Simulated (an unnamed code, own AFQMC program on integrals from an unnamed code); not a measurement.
# GeO (triplet): AFQMC on the coupled-cluster ladder at distance Ge1–O2 = 4.972 Å, cc-pVDZ

Aim: compute GeO (triplet) with auxiliary-field quantum Monte Carlo on the same integrals as coupled cluster, and set the energies side by side.

Method: cc-pVDZ, frozen cores; program: unnamed code, Gaussian basis, and an in-house AFQMC program on its integrals; all values are calculated.

To be run: PBE (unrestricted); r2SCAN (unrestricted); PBE0 (unrestricted); B3LYP (unrestricted); wB97M-V (unrestricted); B2PLYP (unrestricted); CCSD(T) on ROHF; Phaseless AFQMC, CISD trial on ROHF; Phaseless AFQMC, single-determinant trial on ROHF; Phaseless AFQMC, CID trial on ROHF; CCSD(T) on UHF; CCSDT(Q) on UHF; Phaseless AFQMC, CISD trial on UHF; Phaseless AFQMC, single-determinant trial on UHF; Phaseless AFQMC, CID trial on UHF.

13 further runs of the same task are left out: 1 for a known fault of the program, 4 that didn't finish, 8 set aside as unsound or not needed.

### Step 1. What is computed

The geometry derives from a PBE0/def2-TZVP stationary point (not a proven minimum). One bond is set to the value named and the two fragments are kept rigid. No spin-orbit coupling is included. The filled d shell of Ge may be among the frozen orbitals whatever the setting's name suggests; the logs give the count.

2 atoms, charge 0, spin multiplicity 3.

Atoms are counted from 1 here; the program's logs count them from 0.

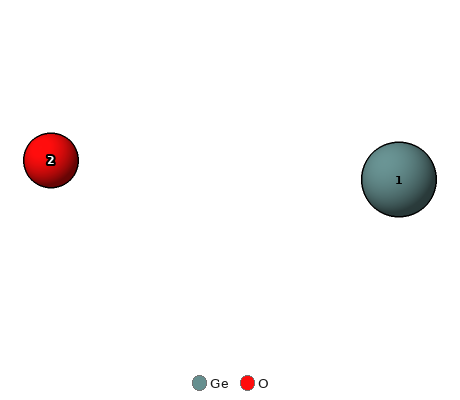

The structure; germanium teal, oxygen red; atoms are numbered from 1 in the order of the file.

### Step 2. PBE (unrestricted)

in.yaml reads:

```yaml
crystal:
  periodic: [false, false, false]
  atoms:
    - {symbol: Ge, position_ang: [0.000000, 0.000000, 0.000000]}
    - {symbol: O, position_ang: [0.000000, 0.000000, 4.972000]}
basis:
  gaussian: {orbitals: cc-pVDZ}
magnetization: {spin_polarized: true, initial_magnetization: 2}
hamiltonian: {xc: {name: PBE}}
output: {orbitals: {seedname: orbitals}}
```

Started as:

```bash
$ dft run in.yaml --threads 1 --pin off --events-out ev --progress --plain --max-ram 1382MiB
```

The program printed, shortened:

```text
Functional definition: PBE
  name "PBE"
  cite "Perdew, Burke & Ernzerhof, Phys. Rev. Lett. 77, 3865 (1996) doi:10.1103/PhysRevLett.77.3865"
  parent pbe
[...]
456 factors; integrals over basis functions are off by at most 2.0e-4 eV
[...]
mean field -58546.63308707 eV, -2151.5490816167 hartree, gradient 3.1e-6 eV, S^2 2.854298; 35 other end points of the search recorded, 0 dependent functions left out
reference -58546.63311362 eV, -2151.5490825923 hartree; 21, 19 occupied and 20, 22 virtual orbitals, 456 factors
Total energy: -58546.63311362 eV, -2151.5490825923 hartree
```

Run time: 24 s. Hardware: 1 thread of Intel Xeon 6975P-C (Granite Rapids), shared host.

From the report: ⟨S²⟩ of the determinant 2.854 (pure triplet: 2.00). The determinant is far from a pure spin state, so its energy mixes those of several spin states (harmless only where they are near-degenerate, as at dissociation).

### Step 3. r2SCAN (unrestricted)

in.yaml, as its differences from that of step 2:

```diff
@@ -8,3 +8,2 @@
 magnetization: {spin_polarized: true, initial_magnetization: 2}
-hamiltonian: {xc: {name: PBE}}
-output: {orbitals: {seedname: orbitals}}
+hamiltonian: {xc: {name: r2SCAN}}
```

The command is unchanged.

The program printed, shortened:

```text
Functional definition: r2SCAN
  name "r2SCAN"
  cite "Furness, Kaplan, Ning, Perdew & Sun, J. Phys. Chem. Lett. 11, 8208 (2020) doi:10.1021/acs.jpclett.0c02405"
  cite "Furness, Kaplan, Ning, Perdew & Sun, J. Phys. Chem. Lett. 11, 9248 (2020) doi:10.1021/acs.jpclett.0c03077"
  parent r2scan
[...]
456 factors; integrals over basis functions are off by at most 2.0e-4 eV
[...]
mean field -58556.12023955 eV, -2151.8977280397 hartree, gradient 1.0e-6 eV, S^2 2.939811; 20 other end points of the search recorded, 0 dependent functions left out
reference -58556.12024832 eV, -2151.8977283618 hartree; 21, 19 occupied and 20, 22 virtual orbitals, 456 factors
Total energy: -58556.12024832 eV, -2151.8977283618 hartree
```

Run time: 46 s. Hardware: 1 thread of Intel Xeon 6975P-C (Granite Rapids), shared host.

From the report: ⟨S²⟩ of the determinant 2.940 (pure triplet: 2.00). The determinant is far from a pure spin state, so its energy mixes those of several spin states (harmless only where they are near-degenerate, as at dissociation).

### Step 4. PBE0 (unrestricted)

in.yaml, as its differences from that of step 3:

```diff
@@ -8,2 +8,3 @@
 magnetization: {spin_polarized: true, initial_magnetization: 2}
-hamiltonian: {xc: {name: r2SCAN}}
+hamiltonian: {xc: {name: PBE0}}
+output: {orbitals: {seedname: orbitals}}
```

The command is unchanged.

The program printed, shortened:

```text
Functional definition: PBE0
  name "PBE0"
  cite "Adamo & Barone, J. Chem. Phys. 110, 6158 (1999) doi:10.1063/1.478522"
  cite "Perdew, Burke & Ernzerhof, Phys. Rev. Lett. 77, 3865 (1996) doi:10.1103/PhysRevLett.77.3865"
  parent pbe
[...]
456 factors; integrals over basis functions are off by at most 2.0e-4 eV
[...]
mean field -58548.27138895 eV, -2151.6092881003 hartree, gradient 4.6e-6 eV, S^2 2.996175; 15 other end points of the search recorded, 0 dependent functions left out
reference -58548.27140881 eV, -2151.6092888301 hartree; 21, 19 occupied and 20, 22 virtual orbitals, 456 factors
Total energy: -58548.27140881 eV, -2151.6092888301 hartree
```

Run time: 8.5 s. Hardware: 1 thread of Intel Xeon 6975P-C (Granite Rapids), shared host.

From the report: ⟨S²⟩ of the determinant 2.996 (pure triplet: 2.00). The determinant is far from a pure spin state, so its energy mixes those of several spin states (harmless only where they are near-degenerate, as at dissociation).

### Step 5. B3LYP (unrestricted)

in.yaml, as its differences from that of step 4:

```diff
@@ -8,3 +8,2 @@
 magnetization: {spin_polarized: true, initial_magnetization: 2}
-hamiltonian: {xc: {name: PBE0}}
-output: {orbitals: {seedname: orbitals}}
+hamiltonian: {xc: {name: B3LYP}}
```

Launched as before.

The program printed, shortened:

```text
Functional definition: B3LYP
  name "B3LYP"
  cite "Stephens, Devlin, Chabalowski & Frisch, J. Phys. Chem. 98, 11623 (1994) doi:10.1021/j100096a001"
  cite "Becke, Phys. Rev. A 38, 3098 (1988) doi:10.1103/PhysRevA.38.3098"
  cite "Lee, Yang & Parr, Phys. Rev. B 37, 785 (1988) doi:10.1103/PhysRevB.37.785"
  cite "Vosko, Wilk & Nusair, Can. J. Phys. 58, 1200 (1980) doi:10.1139/p80-159"
[...]
456 factors; integrals over basis functions are off by at most 2.0e-4 eV
[...]
mean field -58558.85375734 eV, -2151.9981829656 hartree, gradient 4.6e-6 eV, S^2 2.954152; 19 other end points of the search recorded, 0 dependent functions left out
reference -58558.85394366 eV, -2151.9981898126 hartree; 21, 19 occupied and 20, 22 virtual orbitals, 456 factors
Total energy: -58558.85394366 eV, -2151.9981898126 hartree
```

Wall time 13 s (1 thread of Intel Xeon 6975P-C (Granite Rapids), shared host).

From the report: ⟨S²⟩ of the determinant 2.954 (pure triplet: 2.00). The determinant is far from a pure spin state, so its energy mixes those of several spin states (harmless only where they are near-degenerate, as at dissociation).

### Step 6. wB97M-V (unrestricted)

in.yaml, as its differences from that of step 5:

```diff
@@ -8,2 +8,3 @@
 magnetization: {spin_polarized: true, initial_magnetization: 2}
-hamiltonian: {xc: {name: B3LYP}}
+hamiltonian: {xc: {name: wB97M-V}}
+output: {orbitals: {seedname: orbitals}}
```

The command is unchanged.

The program printed, shortened:

```text
Functional definition: wB97M-V
  name "wB97M-V"
  cite "Mardirossian & Head-Gordon, J. Chem. Phys. 144, 214110 (2016) doi:10.1063/1.4952647"
  cite "Becke, J. Chem. Phys. 107, 8554 (1997) doi:10.1063/1.475007"
  cite "Vydrov & Van Voorhis, J. Chem. Phys. 133, 244103 (2010) doi:10.1063/1.3521275"
  # Of w^i u^j: cxij and so on, Table III.
[...]
  gx(w, u) = 1 - cx + cx01*u + cx10*w
  gss(w, u) = css00 + css04*u^4 + css10*w + css20*w^2 + css43*w^4*u^3
  gos(w, u) = cos00 + cos10*w + (cos20 + cos21*u)*w^2 + (cos60 + cos61*u)*w^6
[...]
      + integral(e_c_pw_mod_opposite_spin*gos(b97_w_opposite, b97_u_opposite)) + vv10(b, c)
456 factors; integrals over basis functions are off by at most 2.0e-4 eV
107 factors; integrals over basis functions are off by at most 1.2e-4 eV
[...]
mean field -58553.96327544 eV, -2151.8184610707 hartree, gradient 2.0e-6 eV, S^2 3.005311; 16 other end points of the search recorded, 0 dependent functions left out
reference -58553.96330258 eV, -2151.8184620679 hartree; 21, 19 occupied and 20, 22 virtual orbitals, 456 factors
Total energy: -58553.96330258 eV, -2151.8184620679 hartree
```

Wall time 69 s (1 thread of Intel Xeon 6975P-C (Granite Rapids), shared host).

From the report: ⟨S²⟩ of the determinant 3.005 (pure triplet: 2.00). The determinant is far from a pure spin state, so its energy mixes those of several spin states (harmless only where they are near-degenerate, as at dissociation).

### Step 7. B2PLYP (unrestricted)

in.yaml, as its differences from that of step 6:

```diff
@@ -8,3 +8,3 @@
 magnetization: {spin_polarized: true, initial_magnetization: 2}
-hamiltonian: {xc: {name: wB97M-V}}
-output: {orbitals: {seedname: orbitals}}
+hamiltonian: {xc: {name: B2PLYP}}
+correlation: {electrons: outside_noble_gas}
```

Same command.

The program printed, shortened:

```text
Functional definition: B2PLYP
  name "B2PLYP"
  cite "Grimme, J. Chem. Phys. 124, 034108 (2006) doi:10.1063/1.2148954"
  cite "Becke, Phys. Rev. A 38, 3098 (1988) doi:10.1103/PhysRevA.38.3098"
  cite "Lee, Yang & Parr, Phys. Rev. B 37, 785 (1988) doi:10.1103/PhysRevB.37.785"
[...]
456 factors; integrals over basis functions are off by at most 2.0e-4 eV
[...]
mean field -58543.53434854 eV, -2151.4352050759 hartree, gradient 9.0e-10 eV, S^2 3.013367; 20 other end points of the search recorded, 0 dependent functions left out
15 core orbitals not correlated: weight in the atoms' cores, before any rotation towards them, 1.000 or more for the frozen orbitals, at most 0.000 for the correlated occupied ones
reference -58543.53446864 eV, -2151.4352094895 hartree; 6, 4 occupied and 20, 22 virtual orbitals, 456 factors
second order -4.52765377 eV of doubles, -0.00000000 eV of singles
Total energy: -58544.75693515 eV, -2151.4801343054 hartree
```

Run time: 20 s. Hardware: 1 thread of Intel Xeon 6975P-C (Granite Rapids), shared host.

From the report: ⟨S²⟩ of the determinant 3.013 (pure triplet: 2.00). The determinant is far from a pure spin state, so its energy mixes those of several spin states (harmless only where they are near-degenerate, as at dissociation).

### Step 8. CCSD(T) on ROHF

in.yaml reads:

```yaml
crystal:
  periodic: [false, false, false]
  atoms:
    - {symbol: Ge, position_ang: [0.000000, 0.000000, 0.000000]}
    - {symbol: O, position_ang: [0.000000, 0.000000, 4.972000]}
basis:
  gaussian: {orbitals: cc-pVDZ}
magnetization: {spin_polarized: false, initial_magnetization: 2}
correlation: {method: ccsd_t, electrons: outside_noble_gas, hamiltonian_folder: ham}
```

Launched as before.

The program printed, shortened:

```text
Functional definition: HF
  name "HF"
  cite "Fock, Z. Phys. 61, 126 (1930) doi:10.1007/BF01340294"
  parent pbe
[...]
456 factors; integrals over basis functions are off by at most 2.0e-4 eV
[...]
mean field -58504.96017103 eV, -2150.0176301989 hartree, gradient 3.0e-6 eV, S^2 2.000000; 26 other end points of the search recorded, 0 dependent functions left out
[...]
determinant -58504.96017103 eV, -2150.0176301989 hartree, with singles and doubles -58510.36624616 eV, -2150.2162997959 hartree
determinant -58504.95845294 eV, -2150.0175670605 hartree, with singles and doubles -58510.37073791 eV, -2150.2164648644 hartree
determinant -58504.94913163 eV, -2150.0172245085 hartree, with singles and doubles -58510.35431301 eV, -2150.2158612606 hartree
determinant -58504.94536506 eV, -2150.0170860896 hartree, with singles and doubles -58510.35028908 eV, -2150.2157133838 hartree
[...]
determinant -58504.93456038 eV, -2150.0166890251 hartree, with singles and doubles -58510.35400417 eV, -2150.2158499110 hartree
determinant -58501.10817782 eV, -2149.8760720596 hartree, with singles and doubles -58511.16072557 eV, -2150.2454963756 hartree
unrestricted determinant -58506.38576787 eV, -2150.0700199165 hartree, S^2 3.0284
15 core orbitals not correlated: weight in the atoms' cores, before any rotation towards them, 1.000 or more for the frozen orbitals, at most 0.000 for the correlated occupied ones
reference -58501.10817782 eV, -2149.8760720596 hartree; 6, 4 occupied and 20, 22 virtual orbitals, 456 factors
second order -7.68314395 eV of doubles, -0.12863901 eV of singles
cycle   1  -10.05254752 eV  change    2.3e-7 eV  update   1.9e-6
[...]
cycle   5  -10.05254068 eV  change    8.2e-7 eV  update   1.3e-6
perturbative correction -2.17072516 eV, -0.0797726783 hartree
WARN: the results are in doubt because among natural orbitals the method converges to other amplitudes
Total energy: -58513.33144366 eV, -2150.3252687939 hartree
In doubt: among natural orbitals the method converges to other amplitudes
```

Wall time 15 s (1 thread of Intel Xeon 6975P-C (Granite Rapids), shared host).

From the report: correlation -12.2233 eV; T1 0.416; largest double amplitude 1.04. Mind the lines of doubt at the end of the log.

This run also writes the integrals to the folder ham.

### Step 9. Phaseless AFQMC, CISD trial on ROHF

It reads the integrals that the CCSD(T) run on this determinant wrote.

Started as:

```bash
$ afqmc ham --method phaseless --trial cisd --walkers 70 --populations 1 --least-time 40 --time-step 0.005 --steps-per-block 50 --equilibration-blocks 40 --max-blocks 300 --target-error 0.00076 --factor-cut 1e-05 --start spin_pure --seed 3554 --release-times 0.24,0.51,0.99,1.62,2.4 --release-step 0.03 --release-every 4 --taylor-order 6
```

The program printed:

```text
orbitals 26  electrons 6 4  factors 142 of 456
reference energy -2149.87607206 Eh
CCSD correlation -0.33525831 Eh in 43 cycles, weight of the determinant in the CISD state 0.3255
energy of the start -2150.211320 Eh
 block  time / (1/Eh)  mean weight  energy / Eh
     1     0.250  0.9991  -2150.207840
     2     0.500  1.0009  -2150.210513
     3     0.750  0.9987  -2150.219503
     4     1.000  0.9980  -2150.217594
     5     1.250  1.0005  -2150.216692
     6     1.500  0.9989  -2150.218567
     7     1.750  0.9987  -2150.218298
     8     2.000  1.0016  -2150.220832
     9     2.250  0.9978  -2150.228328
    10     2.500  1.0008  -2150.233726
    17     4.250  1.0004  -2150.217269
    25     6.250  1.0043  -2150.235361
    33     8.250  0.9998  -2150.227602
    41    10.250  0.9994  -2150.231897
    49    12.250  0.9998  -2150.215446
    57    14.250  1.0007  -2150.214907
    65    16.250  1.0009  -2150.249026
    73    18.250  1.0011  -2150.213919
    81    20.250  1.0019  -2150.232778
    89    22.250  0.9980  -2150.223997
    97    24.250  0.9993  -2150.216670
   105    26.250  1.0005  -2150.237139
   113    28.250  0.9990  -2150.312892
   121    30.250  1.0009  -2150.222585
   129    32.250  1.0025  -2150.220164
   137    34.250  0.9986  -2150.222153
   145    36.250  1.0015  -2150.218806
   153    38.250  1.0000  -2150.212148
   161    40.250  1.0003  -2150.227570
   169    42.250  0.9998  -2150.230546
   177    44.250  1.0021  -2150.204342
   185    46.250  0.9994  -2150.230154
   193    48.250  1.0019  -2150.205517
   201    50.250  1.0044  -2150.227774
   209    52.250  0.9996  -2150.213307
   217    54.250  0.9982  -2150.193930
   225    56.250  1.0014  -2150.226332
   233    58.250  0.9964  -2150.200715
   241    60.250  0.9978  -2150.210947
   249    62.250  1.0060  -2150.227974
   257    64.250  1.0028  -2150.237890
   265    66.250  1.0011  -2150.229680
   273    68.250  0.9991  -2150.221298
   281    70.250  1.0004  -2150.232507
   289    72.250  0.9978  -2150.228049
   297    74.250  0.9977  -2150.202495
   305    76.250  1.0010  -2150.231641
   313    78.250  0.9995  -2150.215553
   321    80.250  0.9989  -2150.220452
   329    82.250  0.9997  -2150.227009
   337    84.250  1.0019  -2150.251143
blocks merged  error / Eh  count
     1  0.001079  300
     2  0.001279  150
     4  0.001465  75
     8  0.001784  37
    16  0.001535  18
    32  0.001579  9
released: time / (1/Eh)  energy / Eh  error  mean overlap
  0.24  -2150.220101  0.001763  0.9969
  0.51  -2150.224008  0.002338  1.0041
  0.99  -2150.229049  0.002553  0.9989
  1.62  -2150.233697  0.003442  0.9861
  2.40  -2150.231123  0.004193  1.0178
energy -2150.226461 +/- 0.001784 Eh
```

Energy -58510.6427 ± 0.0486 eV. Caveats: constraint bias not in the error; error above the target; amplitudes from another CCSD root; other amplitudes.

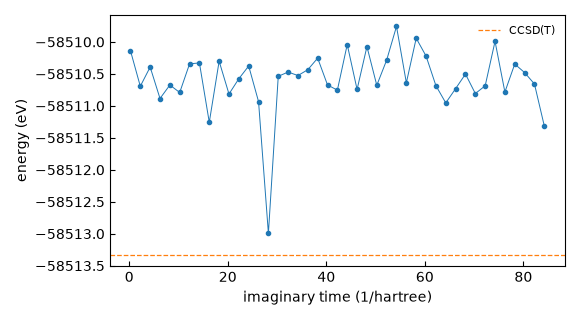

Block energies along the walk.

### Step 10. Phaseless AFQMC, single-determinant trial on ROHF (settings varied)

It reads the integrals that the CCSD(T) run on this determinant wrote.

Started as:

```bash
$ afqmc ham --method phaseless --trial hf --walkers 20 --populations 1 --least-time 40 --time-step 0.01 --steps-per-block 10 --equilibration-blocks 100 --max-blocks 400 --target-error 0.00152 --factor-cut 1e-05 --start spin_pure --seed 1459 --release-times 0.5,1,2 --release-step 0.05 --release-every 10 --taylor-order 6
```

The program printed:

```text
orbitals 26  electrons 6 4  factors 142 of 456
reference energy -2149.87607206 Eh
CCSD correlation -0.33525831 Eh in 43 cycles, weight of the determinant in the CISD state 0.3255
energy of the start -2149.876112 Eh
 block  time / (1/Eh)  mean weight  energy / Eh
     1     0.100  1.0015  -2149.933236
     2     0.200  1.0008  -2149.950733
     3     0.300  1.0052  -2150.002561
     4     0.400  0.9935  -2150.002740
     5     0.500  1.0043  -2150.017271
     6     0.600  1.0033  -2150.037668
     7     0.700  1.0018  -2150.127834
     8     0.800  1.0070  -2150.149494
     9     0.900  1.0233  -2150.106771
    10     1.000  1.0030  -2150.101367
    13     1.300  0.9968  -2150.110314
    25     2.500  0.9916  -2150.149716
    37     3.700  1.0047  -2150.200949
    49     4.900  1.0054  -2150.177201
    61     6.100  0.9981  -2150.276006
    73     7.300  0.9987  -2150.204214
    85     8.500  0.9989  -2150.127181
    97     9.700  1.0040  -2150.086644
   109    10.900  1.0076  -2150.192284
   121    12.100  1.0067  -2150.269903
   133    13.300  1.0091  -2150.068842
   145    14.500  0.9510  -2150.091905
   157    15.700  0.9889  -2150.125973
   169    16.900  0.9902  -2150.301260
   181    18.100  1.0057  -2150.075137
   193    19.300  0.9900  -2150.047154
   205    20.500  1.0027  -2150.095656
   217    21.700  0.9876  -2150.232592
   229    22.900  0.9897  -2150.126513
   241    24.100  1.0055  -2150.098309
   253    25.300  0.9993  -2150.131406
   265    26.500  0.9936  -2150.143971
   277    27.700  1.0042  -2150.138453
   289    28.900  0.9973  -2150.141980
   301    30.100  0.9874  -2150.188120
   313    31.300  1.0000  -2150.196349
   325    32.500  0.9969  -2150.097444
   337    33.700  1.0111  -2150.228215
   349    34.900  0.9963  -2150.034605
   361    36.100  1.0023  -2150.057614
   373    37.300  1.0085  -2150.057049
   385    38.500  0.9913  -2150.094134
   397    39.700  0.9916  -2150.124178
   409    40.900  0.9982  -2150.069776
   421    42.100  1.0030  -2150.102748
   433    43.300  1.0015  -2150.209632
   445    44.500  1.0127  -2150.180202
   457    45.700  0.9882  -2150.200292
   469    46.900  0.9935  -2150.108206
   481    48.100  1.0055  -2150.178037
   493    49.300  1.0086  -2150.182060
blocks merged  error / Eh  count
     1  0.003760  400
     2  0.004847  200
     4  0.006062  100
     8  0.007202  50
    16  0.007629  25
    32  0.008594  12
released: time / (1/Eh)  energy / Eh  error  mean overlap
  0.50  -2150.127969  0.008430  1.0906
  1.00  -2150.145808  0.013638  1.1280
  2.00  -2150.097159  0.028198  1.2449
energy -2150.134792 +/- 0.007629 Eh
```

Energy -58508.1483 ± 0.2076 eV. The run doesn't count as converged. Caveats: constraint bias not in the error; error above the target; amplitudes from another CCSD root; other amplitudes.

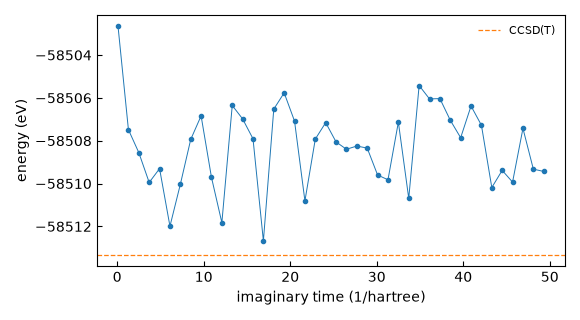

Block energies along the walk.

(Part 1 of 2 ends here.)
